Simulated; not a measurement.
# How Na reflects light

Na in the cubic space group Im3̄m, a = 4.282 Å. The program computed the response with r²SCAN, from independent transitions between the bands, on a mesh of 14 × 14 × 14 k-points. The carriers enter as a Drude term with a damping of 0.05 eV, which is set by hand.

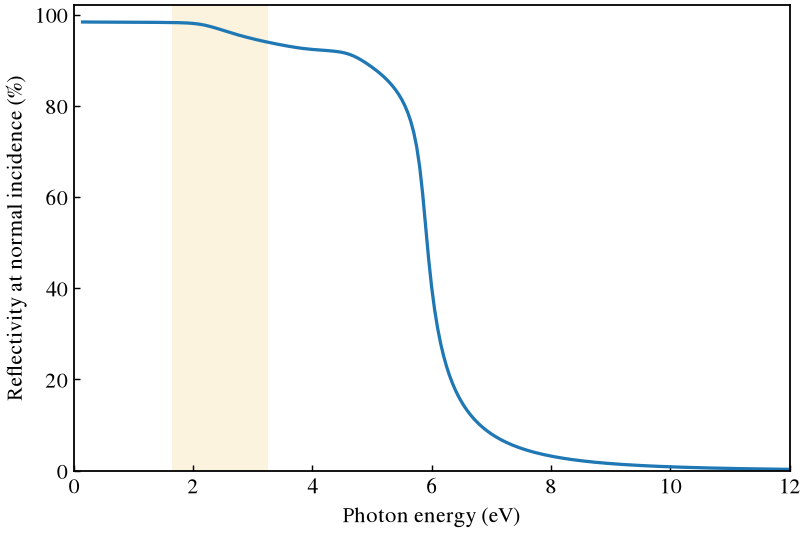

At 0.5 eV the metal reflects 98 % of the light. Within the visible range (shaded) the value runs between 94 and 98 %. Reflectivity falls under one half at 6.0 eV. The carriers alone would have a plasma energy of 6.0 eV; transitions between bands shape the curve as well.

Local fields are left out.

Run time: 17 s on 4 threads of Intel Xeon at 2.50GHz (Skylake/Cascade Lake), shared host (SCF and optical response, r2SCAN, Na, 1 atom, k-mesh 10×10×10, cutoff 500 eV, dense mesh 14×14×14).
